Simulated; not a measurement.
## SnO2 (P4_2/mnm): V_Sn, q = 0

Wanted: the geometry of V_Sn at charge 0 in SnO2 (P4_2/mnm), and the states that it brings. We take a cell of 72 host atoms with 1 Sn taken out.

Main program and level: unnamed code; plane-wave PAW DFT, PBEsol; relaxation and single points of a defect supercell.

**1. Starting point**

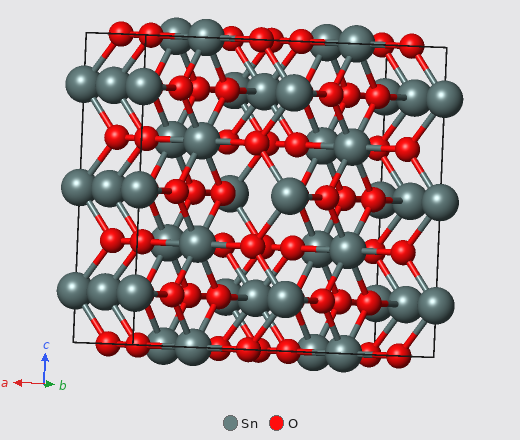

The cell as given, from a free direction (tin teal, oxygen red). Some periodic images of atoms are drawn too.

The cell holds 71 atoms: 23 Sn and 48 O. Its edges and angles: a = 9.537 Å, b = 9.538 Å, c = 9.634 Å, α = 90.0°, β = 90.0°, γ = 90.0°. It derives from SnO2 (space group P4_2/mnm). Nearest the centre at fractional (0.500, 0.500, 0.667): O18 at 2.07 Å, O68 at 2.07 Å, O47 at 2.07 Å, O28 at 2.07 Å, O53 at 2.07 Å, O34 at 2.07 Å, Sn62 at 3.21 Å, Sn56 at 3.21 Å.

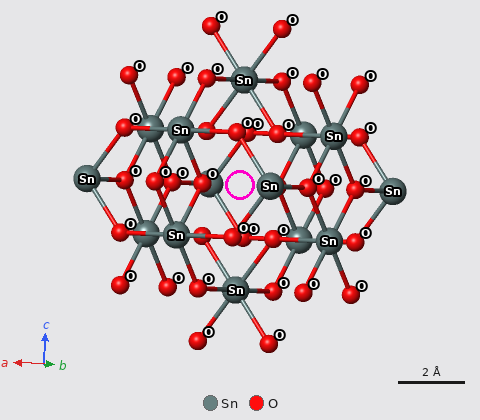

The atoms within 5 Å of the centre. A ring marks the centre wherever it is empty.

Known beforehand: the electronic dielectric constant, (4.60, 4.60, 4.91), and the static one, (13.48, 13.48, 10.41), from a response run on this crystal (DFPT, PBEsol) at that run's own cell.

The cell's shortest repeat is 9.5 Å.

**2. Relaxation, PBEsol**

Random displacements of about 0.05 Å break the site symmetry at the start, so that the relaxation can reach a distorted minimum if there is one. Forces are taken at one point at (¼, ¼, ¼).

A first try with fixed occupations did not converge (80 cycles in all, 66 s). This run has a Fermi–Dirac width of 0.01 eV.

The input, q0.relax_smeared/input.yaml:

```yaml
crystal:
  lattice:
    - [9.53658641, 0.0, 0.0]
    - [0.0, 9.53787139, 0.0]
    - [0.0, 0.0, 9.63413874]
  atoms:
    - { symbol: Sn, position: [0.25, 0.25, 0.16666667] }
    - { symbol: Sn, position: [0.0, 0.0, 0.0] }
    - { symbol: O, position: [0.1531256, 0.15317046, 0.0] }
    - { symbol: O, position: [0.4031256, 0.09682954, 0.16666667] }
    - { symbol: O, position: [0.0968744, 0.40317046, 0.16666667] }
    - { symbol: O, position: [0.3468744, 0.34682954, 0.0] }
    - { symbol: Sn, position: [0.25, 0.25, 0.5] }
    - { symbol: Sn, position: [0.0, 0.0, 0.33333333] }
    - { symbol: O, position: [0.1531256, 0.15317046, 0.33333333] }
    - { symbol: O, position: [0.4031256, 0.09682954, 0.5] }
    - { symbol: O, position: [0.0968744, 0.40317046, 0.5] }
    - { symbol: O, position: [0.3468744, 0.34682954, 0.33333333] }
    - { symbol: Sn, position: [0.25, 0.25, 0.83333333] }
    - { symbol: Sn, position: [0.0, 0.0, 0.66666667] }
    - { symbol: O, position: [0.1531256, 0.15317046, 0.66666667] }
    - { symbol: O, position: [0.4031256, 0.09682954, 0.83333333] }
    - { symbol: O, position: [0.0968744, 0.40317046, 0.83333333] }
    - { symbol: O, position: [0.3468744, 0.34682954, 0.66666667] }
    - { symbol: Sn, position: [0.25, 0.75, 0.16666667] }
    - { symbol: Sn, position: [0.0, 0.5, 0.0] }
    - { symbol: O, position: [0.1531256, 0.65317046, 0.0] }
    - { symbol: O, position: [0.4031256, 0.59682954, 0.16666667] }
    - { symbol: O, position: [0.0968744, 0.90317046, 0.16666667] }
    - { symbol: O, position: [0.3468744, 0.84682954, 0.0] }
    - { symbol: Sn, position: [0.25, 0.75, 0.5] }
    - { symbol: Sn, position: [0.0, 0.5, 0.33333333] }
    - { symbol: O, position: [0.1531256, 0.65317046, 0.33333333] }
    - { symbol: O, position: [0.4031256, 0.59682954, 0.5] }
    - { symbol: O, position: [0.0968744, 0.90317046, 0.5] }
    - { symbol: O, position: [0.3468744, 0.84682954, 0.33333333] }
    - { symbol: Sn, position: [0.25, 0.75, 0.83333333] }
    - { symbol: Sn, position: [0.0, 0.5, 0.66666667] }
    - { symbol: O, position: [0.1531256, 0.65317046, 0.66666667] }
    - { symbol: O, position: [0.4031256, 0.59682954, 0.83333333] }
    - { symbol: O, position: [0.0968744, 0.90317046, 0.83333333] }
    - { symbol: O, position: [0.3468744, 0.84682954, 0.66666667] }
    - { symbol: Sn, position: [0.75, 0.25, 0.16666667] }
    - { symbol: Sn, position: [0.5, 0.0, 0.0] }
    - { symbol: O, position: [0.6531256, 0.15317046, 0.0] }
    - { symbol: O, position: [0.9031256, 0.09682954, 0.16666667] }
    - { symbol: O, position: [0.5968744, 0.40317046, 0.16666667] }
    - { symbol: O, position: [0.8468744, 0.34682954, 0.0] }
    - { symbol: Sn, position: [0.75, 0.25, 0.5] }
    - { symbol: Sn, position: [0.5, 0.0, 0.33333333] }
    - { symbol: O, position: [0.6531256, 0.15317046, 0.33333333] }
    - { symbol: O, position: [0.9031256, 0.09682954, 0.5] }
    - { symbol: O, position: [0.5968744, 0.40317046, 0.5] }
    - { symbol: O, position: [0.8468744, 0.34682954, 0.33333333] }
    - { symbol: Sn, position: [0.75, 0.25, 0.83333333] }
    - { symbol: Sn, position: [0.5, 0.0, 0.66666667] }
    - { symbol: O, position: [0.6531256, 0.15317046, 0.66666667] }
    - { symbol: O, position: [0.9031256, 0.09682954, 0.83333333] }
    - { symbol: O, position: [0.5968744, 0.40317046, 0.83333333] }
    - { symbol: O, position: [0.8468744, 0.34682954, 0.66666667] }
    - { symbol: Sn, position: [0.75, 0.75, 0.16666667] }
    - { symbol: Sn, position: [0.5, 0.5, 0.0] }
    - { symbol: O, position: [0.6531256, 0.65317046, 0.0] }
    - { symbol: O, position: [0.9031256, 0.59682954, 0.16666667] }
    - { symbol: O, position: [0.5968744, 0.90317046, 0.16666667] }
    - { symbol: O, position: [0.8468744, 0.84682954, 0.0] }
    - { symbol: Sn, position: [0.75, 0.75, 0.5] }
    - { symbol: Sn, position: [0.5, 0.5, 0.33333333] }
    - { symbol: O, position: [0.6531256, 0.65317046, 0.33333333] }
    - { symbol: O, position: [0.9031256, 0.59682954, 0.5] }
    - { symbol: O, position: [0.5968744, 0.90317046, 0.5] }
    - { symbol: O, position: [0.8468744, 0.84682954, 0.33333333] }
    - { symbol: Sn, position: [0.75, 0.75, 0.83333333] }
    - { symbol: O, position: [0.6531256, 0.65317046, 0.66666667] }
    - { symbol: O, position: [0.9031256, 0.59682954, 0.83333333] }
    - { symbol: O, position: [0.5968744, 0.90317046, 0.83333333] }
    - { symbol: O, position: [0.8468744, 0.84682954, 0.66666667] }
  host:
    repeats: [2, 2, 3]
    atoms:
      - { symbol: Sn, position: [0.5, 0.5, 0.5] }
      - { symbol: Sn, position: [0.0, 0.0, 0.0] }
      - { symbol: O, position: [0.3062512, 0.30634092, 0.0] }
      - { symbol: O, position: [0.8062512, 0.19365908, 0.5] }
      - { symbol: O, position: [0.1937488, 0.80634092, 0.5] }
      - { symbol: O, position: [0.6937488, 0.69365908, 0.0] }
basis:
  ecutwfc: 420
  xc_grid: 2
hamiltonian:
  xc: pbesol
  pseudopotentials: { kind: paw, paw: { folder: soft_1 }, xc_functional: pbe }
kpoints:
  mp_grid: { grid: [1, 1, 1], shift: [0.25, 0.25, 0.25] }
scf:
  occupations: { method: fermi_dirac, width: 0.01 }
  max_iter: 80
output:
  forces: true
  charged_corrections:
    epsilon: [4.6, 4.6, 4.91]
    static_epsilon: [13.48, 13.48, 10.41]
    defect_position: [0.5, 0.5, 0.666667]
relax:
  f_tol: 0.02
  max_steps: 80
  random_displacement: { amplitude: 0.05, seed: 5455 }
checkpoint:
  write: "../q0.relax_smeared.run"
  compress: false
  write_wavefunctions: true
  write_every: 100000
```

Run with:

```console
dft run input.yaml --threads 4 --pin off --max-ram 15073MiB --backend cpu --events-out ev --progress --plain --runs-dir out
```

Numbers of over 12 decimals in the logs are rounded to 6 here.

Log:

```text
[... repeated set-up lines and file paths are left out, and long positions are rounded to six places ...]
Engine: dft, aarch64-unknown-linux-gnu
Pseudopotentials: kind: paw
Pseudopotential: Sn, paw, valence charge 14, recommended cutoff 420 eV (normal), soft_1/Sn.paw
Pseudopotential: O, paw, valence charge 6, recommended cutoff 420 eV (normal), soft_1/O.paw
Functional definition: PBEsol
  exchange = pbesol_x
  correlation = pbesol_c
Crystal: 71 atoms, lattice volume = 876.309 Å³
Basis set: ecut = 420 eV, 17113 PW (Γ), exchange–correlation on 128×128×144 points (8 copies of the dense FFT grid, shifted against one another)
Bands: 376, of which v1, the nominal top of the filled ones, is band 305 counted from 1 (304 counted from 0)
Symmetry: 1 space group operations
k-points: 1
Non-local potential: Sn, projectors of the file, l = 0: 2, l = 1: 2, l = 2: 2, l = 3: 1
Non-local potential: O, projectors of the file, l = 0: 2, l = 1: 2, l = 2: 1
PAW form: soft (Blöchl's): semilocal exchange-correlation on the pseudo side does not see the compensation charge
PAW frozen core: Sn, regenerated for the run's functional, and the local potential with it (the file was generated under x = pbe(κ = 0.804, μ = 0.219515), c = pbe(β = 0.066725))
PAW frozen core: O, regenerated for the run's functional, and the local potential with it (the file was generated under x = pbe(κ = 0.804, μ = 0.219515), c = pbe(β = 0.066725))
PAW one-centre angular grid: Sn, 590 points (default); XC on 64 Gauss nodes
PAW one-centre angular grid: O, 110 points (default); XC on 64 Gauss nodes
Initial density: superposition of atomic densities (chi_scale 0.1, normalization cell, long waves kept (reshape's long-wave potential 0.48 eV rms))
Initial wavefunctions: pseudopotential atomic-orbital guess
Functional: x = pbesol(κ = 0.804, μ = 0.123457), c = pbesol(β = 0.046)
SCF iter   1: F=—  HF=-163762.954599 eV  |F-HF|=—  |Δ(HF+E_count)|=         —  Δρ=8.01e-2  dr2=5.43e1  ethr=3.10e-3  ⟨swp⟩=5.0  Hψ=1371  notcnv=0  defer=49
preconditioner: auto → Resta (q_TF=auto, 2.568 Å⁻¹)  ε∞=3.5  [insulator: Δε(μ)=0.079 eV  Ē_g=19.497 eV  σ=0.010 eV  W_gap=0.96  n_scr=250 (ndim 8)  ℏωp=31.0 eV  f_vac=0.004  D(μ)=7.30/eV (n_scr^D=26)  ε∞_Penn≈3.5]
SCF iter   2: F=—  HF=-163755.909160 eV  |F-HF|=—  |Δ(HF+E_count)|=    7.05e0  Δρ=4.28e-2  dr2=1.38e1  ethr=3.10e-3  ⟨swp⟩=3.0  Hψ=744  notcnv=0  defer=65
SCF iter   3: F=—  HF=-163754.277954 eV  |F-HF|=—  |Δ(HF+E_count)|=    1.63e0  Δρ=2.93e-2  dr2=4.97e0  ethr=2.26e-3  ⟨swp⟩=2.0  Hψ=438  notcnv=0  defer=65
SCF iter   4: F=—  HF=-163753.975580 eV  |F-HF|=—  |Δ(HF+E_count)|=   3.02e-1  Δρ=1.94e-2  dr2=4.04e0  ethr=8.15e-4  ⟨swp⟩=2.0  Hψ=316  notcnv=0  defer=65
SCF iter   5: F=—  HF=-163753.937743 eV  |F-HF|=—  |Δ(HF+E_count)|=   3.78e-2  Δρ=1.28e-2  dr2=7.38e-1  ethr=6.62e-4  ⟨swp⟩=2.0  Hψ=434  notcnv=0  defer=65
SCF iter   6: F=—  HF=-163753.874958 eV  |F-HF|=—  |Δ(HF+E_count)|=   6.28e-2  Δρ=5.36e-3  dr2=2.74e-1  ethr=1.21e-4  ⟨swp⟩=2.0  Hψ=312  notcnv=0  defer=65
SCF iter   7: F=—  HF=-163753.872987 eV  |F-HF|=—  |Δ(HF+E_count)|=   1.97e-3  Δρ=3.63e-3  dr2=1.05e-1  ethr=4.49e-5  ⟨swp⟩=2.0  Hψ=312  notcnv=0  defer=65
SCF iter   8: F=—  HF=-163753.872424 eV  |F-HF|=—  |Δ(HF+E_count)|=   5.63e-4  Δρ=1.77e-3  dr2=1.17e-2  ethr=1.73e-5  ⟨swp⟩=1.0  Hψ=311  notcnv=0  defer=65
SCF iter   9: F=—  HF=-163753.872289 eV  |F-HF|=—  |Δ(HF+E_count)|=   1.35e-4  Δρ=1.02e-3  dr2=6.46e-3  ethr=1.92e-6  ⟨swp⟩=1.0  Hψ=311  notcnv=0  defer=65
SCF iter  10: F=—  HF=-163753.873167 eV  |F-HF|=—  |Δ(HF+E_count)|=   8.78e-4  Δρ=4.33e-4  dr2=1.24e-3  ethr=1.06e-6  ⟨swp⟩=1.0  Hψ=311  notcnv=0  defer=65
SCF iter  11: F=—  HF=-163753.873232 eV  |F-HF|=—  |Δ(HF+E_count)|=   6.49e-5  Δρ=2.72e-4  dr2=4.98e-4  ethr=2.03e-7  ⟨swp⟩=1.0  Hψ=311  notcnv=0  defer=65
SCF iter  12: F=—  HF=-163753.873247 eV  |F-HF|=—  |Δ(HF+E_count)|=   1.45e-5  Δρ=1.11e-4  dr2=8.66e-5  ethr=8.17e-8  ⟨swp⟩=1.0  Hψ=311  notcnv=0  defer=65
SCF iter  13: F=—  HF=-163753.873254 eV  |F-HF|=—  |Δ(HF+E_count)|=   6.73e-6  Δρ=8.53e-5  dr2=5.66e-5  ethr=1.42e-8  ⟨swp⟩=2.0  Hψ=312  notcnv=0  defer=65
SCF iter  14: F=—  HF=-163753.873254 eV  |F-HF|=—  |Δ(HF+E_count)|=   5.40e-7  Δρ=4.34e-5  dr2=1.62e-5  ethr=9.28e-9  ⟨swp⟩=1.0  Hψ=311  notcnv=0  defer=65
SCF iter  15: F=-163753.873251 eV  HF=-163753.873254 eV  |F-HF|=2.95e-6  |Δ(HF+E_count)|=   1.49e-7  Δρ=1.85e-5  dr2=3.51e-6  ethr=1.64e-9  ⟨swp⟩=3.0  Hψ=805  notcnv=0
SCF 1 converged in 15 iterations: F = -163753.873251 eV  dr2 = 3.51e-6
  greatest PAW one-centre occupation: 0.997 electrons in one spin orbital (limit 2), on the Sn atom at site 19 (counted from 0), in its partial waves of l = 2
relax step   1: F+E_penalty+E_count = -163753.87325110 eV  Δ(F+E_penalty+E_count) = +0.000e0 eV  max|allowed force component| = 2.378e0 eV/Å  Δτ_max = 0.0000 Å  (15 SCF iters, dr2 threshold 1.00e-5 eV, accepted)
[... the SCF cycles and remarks between the steps are left out from here to the last step ...]
relax step   2: F+E_penalty+E_count = -163755.45391511 eV  Δ(F+E_penalty+E_count) = -1.581e0 eV  max|allowed force component| = 9.036e-1 eV/Å  Δτ_max = 0.0978 Å  (16 SCF iters, dr2 threshold 1.00e-4 eV, accepted)
relax step   3: F+E_penalty+E_count = -163755.75400466 eV  Δ(F+E_penalty+E_count) = -3.001e-1 eV  max|allowed force component| = 1.917e-1 eV/Å  Δτ_max = 0.1563 Å  (14 SCF iters, dr2 threshold 5.10e-5 eV, accepted)
relax step   4: F+E_penalty+E_count = -163755.76991076 eV  Δ(F+E_penalty+E_count) = -1.591e-2 eV  max|allowed force component| = 1.031e-1 eV/Å  Δτ_max = 0.0906 Å  (17 SCF iters, dr2 threshold 2.30e-6 eV, accepted)
relax step   5: F+E_penalty+E_count = -163755.78594930 eV  Δ(F+E_penalty+E_count) = -1.604e-2 eV  max|allowed force component| = 5.263e-2 eV/Å  Δτ_max = 0.0564 Å  (16 SCF iters, dr2 threshold 6.64e-7 eV, accepted)
relax step   6: F+E_penalty+E_count = -163755.78828049 eV  Δ(F+E_penalty+E_count) = -2.331e-3 eV  max|allowed force component| = 2.184e-2 eV/Å  Δτ_max = 0.0533 Å  (14 SCF iters, dr2 threshold 7.22e-7 eV, accepted)
SCF iter   1: F=—  HF=-163755.788343 eV  |F-HF|=—  |Δ(HF+E_count)|=         —  Δρ=1.30e-3  dr2=7.09e-3  ethr=1.00e-5  ⟨swp⟩=6.0  Hψ=930  notcnv=0  defer=65
SCF iter   2: F=—  HF=-163755.789104 eV  |F-HF|=—  |Δ(HF+E_count)|=   7.61e-4  Δρ=1.87e-3  dr2=1.26e-2  ethr=1.16e-6  ⟨swp⟩=2.0  Hψ=729  notcnv=0  defer=65
SCF iter   3: F=—  HF=-163755.787706 eV  |F-HF|=—  |Δ(HF+E_count)|=   1.40e-3  Δρ=4.12e-4  dr2=6.92e-4  ethr=1.16e-6  ⟨swp⟩=2.0  Hψ=315  notcnv=0  defer=65
SCF iter   4: F=—  HF=-163755.787727 eV  |F-HF|=—  |Δ(HF+E_count)|=   2.10e-5  Δρ=5.92e-4  dr2=1.28e-3  ethr=1.13e-7  ⟨swp⟩=2.0  Hψ=475  notcnv=0  defer=65
SCF iter   5: F=—  HF=-163755.787640 eV  |F-HF|=—  |Δ(HF+E_count)|=   8.74e-5  Δρ=1.54e-4  dr2=1.51e-4  ethr=1.13e-7  ⟨swp⟩=2.0  Hψ=312  notcnv=0  defer=65
SCF iter   6: F=—  HF=-163755.787649 eV  |F-HF|=—  |Δ(HF+E_count)|=   9.38e-6  Δρ=1.40e-4  dr2=1.22e-4  ethr=2.47e-8  ⟨swp⟩=1.0  Hψ=311  notcnv=0  defer=65
SCF iter   7: F=—  HF=-163755.787639 eV  |F-HF|=—  |Δ(HF+E_count)|=   1.03e-5  Δρ=6.49e-5  dr2=4.70e-5  ethr=2.00e-8  ⟨swp⟩=1.0  Hψ=311  notcnv=0  defer=65
SCF iter   8: F=—  HF=-163755.788593 eV  |F-HF|=—  |Δ(HF+E_count)|=   9.54e-4  Δρ=3.86e-5  dr2=1.47e-5  ethr=7.71e-9  ⟨swp⟩=1.0  Hψ=311  notcnv=0  defer=65
SCF iter   9: F=—  HF=-163755.788592 eV  |F-HF|=—  |Δ(HF+E_count)|=   6.52e-7  Δρ=2.50e-5  dr2=7.75e-6  ethr=2.40e-9  ⟨swp⟩=1.0  Hψ=311  notcnv=0  defer=65
SCF iter  10: F=—  HF=-163755.788592 eV  |F-HF|=—  |Δ(HF+E_count)|=   1.93e-8  Δρ=1.78e-5  dr2=4.12e-6  ethr=1.27e-9  ⟨swp⟩=1.0  Hψ=311  notcnv=0  defer=65
SCF iter  11: F=—  HF=-163755.788592 eV  |F-HF|=—  |Δ(HF+E_count)|=   1.60e-9  Δρ=1.47e-5  dr2=1.98e-6  ethr=6.76e-10  ⟨swp⟩=1.0  Hψ=311  notcnv=0  defer=65
SCF iter  12: F=—  HF=-163755.788592 eV  |F-HF|=—  |Δ(HF+E_count)|=   7.53e-8  Δρ=8.84e-6  dr2=9.91e-7  ethr=3.25e-10  ⟨swp⟩=1.0  Hψ=311  notcnv=0  defer=65
SCF iter  13: F=—  HF=-163755.788592 eV  |F-HF|=—  |Δ(HF+E_count)|=   3.37e-8  Δρ=5.02e-6  dr2=3.13e-7  ethr=1.62e-10  ⟨swp⟩=1.0  Hψ=311  notcnv=0  defer=65
SCF iter  14: F=-163755.788592 eV  HF=-163755.788592 eV  |F-HF|=7.22e-8  |Δ(HF+E_count)|=   8.73e-9  Δρ=3.07e-6  dr2=8.69e-8  ethr=1.64e-11  ⟨swp⟩=3.0  Hψ=860  notcnv=0
SCF 7 converged in 14 iterations: F = -163755.788592 eV  dr2 = 8.69e-8
relax step   7: F+E_penalty+E_count = -163755.78859183 eV  Δ(F+E_penalty+E_count) = -3.113e-4 eV  max|allowed force component| = 1.916e-2 eV/Å  Δτ_max = 0.0247 Å  (14 SCF iters, accepted)
NSCF: frozen V_eff on 1 k-points
the band table was solved once a step of the walk had ended and its energy, with any forces and stress, was formed, with the checks that follow a solve (1494 applications of the Hamiltonian). They found nothing against the state; [...]
SCF converged after 14 iterations
Free energy (F): -163755.788592 eV
Harris-Foulkes:  -163755.788592 eV  (|F-HF|=7.22e-8)
Internal energy: -163755.764652 eV  (E = F + TS)
E sigma→0 (E₀):  -163755.776622 eV
Entropy (-TS):   -0.023940 eV (-0.337 meV/atom)
Fermi energy:    8.298069 eV
--- Per-component energies (eV) ---
  E_band       = -1822.015078
  E_kinetic    = 11991.357219
  E_local      = -39158.993634  (includes V_loc(G=0)·N_el)
  E_nonlocal   = 5926.049145
  E_hartree    = 17623.861293
  E_xc         = -6229.488686
  E_vxc        = -6171.369066  (∫ρ·V_xc dr)
  E_paw        = -106444.134916  (= ΣΔE_a)
  E_vpaw       = -9656.823677  (= ΣTr[D̂ρ^β])
  E_aug_tail   = 0.046020  (compensation charges beyond the density's cutoff)
  E_ewald      = -47472.706223
  E_core_change = 8.245129  (= ΣΔE_core)
  E_smearing   = -0.023940  (= −TS)
  E_closure    = 0.000000  (closes the sum)
  Σ components = -163755.788592   (vs F -163755.788592, Δ=0.00e0)
--- Forces (eV/Å), atoms counted from 1 ---
  atom   1  Sn    -0.00332794     0.00251223    -0.01845415
  atom   2  Sn     0.00253292     0.00711493    -0.00324810
  [... 15 atoms left out ...]
  atom  18  O      0.00193413     0.00176840    -0.00509119
  [... 9 atoms left out ...]
  atom  28  O     -0.01140156    -0.01016922     0.00195731
  [... 5 atoms left out ...]
  atom  34  O      0.00831439     0.01169703    -0.00255962
  [... 1 atom left out ...]
  atom  36  O      0.00000422    -0.00008277     0.00020484
  [... 10 atoms left out ...]
  atom  47  O     -0.00707634    -0.01174401     0.00087348
  [... 3 atoms left out ...]
  atom  51  O      0.00150535    -0.00023440    -0.00034122
  [... 1 atom left out ...]
  atom  53  O      0.01185190     0.01013252     0.00036249
  [... 2 atoms left out ...]
  atom  56  Sn    -0.00898568    -0.00829930     0.00667638
  [... 5 atoms left out ...]
  atom  62  Sn     0.00900108     0.00851115    -0.00831460
  [... 5 atoms left out ...]
  atom  68  O     -0.00202653    -0.00135697     0.00554929
  [... 3 atoms left out ...]
  max |Σ_I F_I| component: 5.58e-5 eV/Å
--- Band table (eV) ---
  k-point 0: bands = ["-12.3911", "-12.3669", "-12.2926", "-12.2660", [... 368 left out ...] "19.3139", "19.3792", "19.4535", "19.4914"]
--- Relaxed structure (7 steps of the walk, 7 accepted, 0 SCFs on fresh bases) ---
  F+E_penalty+E_count = -163755.78859183 eV   max|allowed force component| = 1.916e-2 eV/Å
  atoms:
    - { symbol: Sn, position: [0.249176, 0.248896, 0.166777] }
    - { symbol: Sn, position: [0.000446, 0.000235, -0.000684] }
    [... 15 atoms left out ...]
    - { symbol: O, position: [0.347176, 0.346974, 0.665833] }
    [... 9 atoms left out ...]
    - { symbol: O, position: [0.402508, 0.604658, 0.488943] }
    [... 5 atoms left out ...]
    - { symbol: O, position: [0.395618, 0.597831, 0.843662] }
    [... 1 atom left out ...]
    - { symbol: O, position: [0.344108, 0.850628, 0.666610] }
    [... 10 atoms left out ...]
    - { symbol: O, position: [0.604754, 0.402097, 0.488950] }
    [... 3 atoms left out ...]
    - { symbol: O, position: [0.656281, 0.149340, 0.665955] }
    [... 1 atom left out ...]
    - { symbol: O, position: [0.597924, 0.395326, 0.843605] }
    [... 2 atoms left out ...]
    - { symbol: Sn, position: [0.500386, 0.500162, -0.003804] }
    [... 5 atoms left out ...]
    - { symbol: Sn, position: [0.500044, 0.499801, 0.336390] }
    [... 5 atoms left out ...]
    - { symbol: O, position: [0.653247, 0.652982, 0.666727] }
    [... 3 atoms left out ...]
```

Elapsed: 2.3 min, on 4 threads of Arm Neoverse V2, shared host; peak memory 2 GiB.

(Continued in part 2 of 2.)

[Logs are printed without paths, hosts, clocks, repeated set-up lines and the standing remarks that a program may print on its own settings, such as how far it seeks lower states.]

[Hosts, paths, dates, database ids (printed as entryN), source tags and the programs' standing remarks are cut or masked in the printed files.]

[A defect's name tells the site on which it was built; relaxed atoms can leave that site.]

[For some hosts the program warned that the k-mesh of the response run may be too coarse for force constants and the static dielectric constant; such warnings are not shown here.]
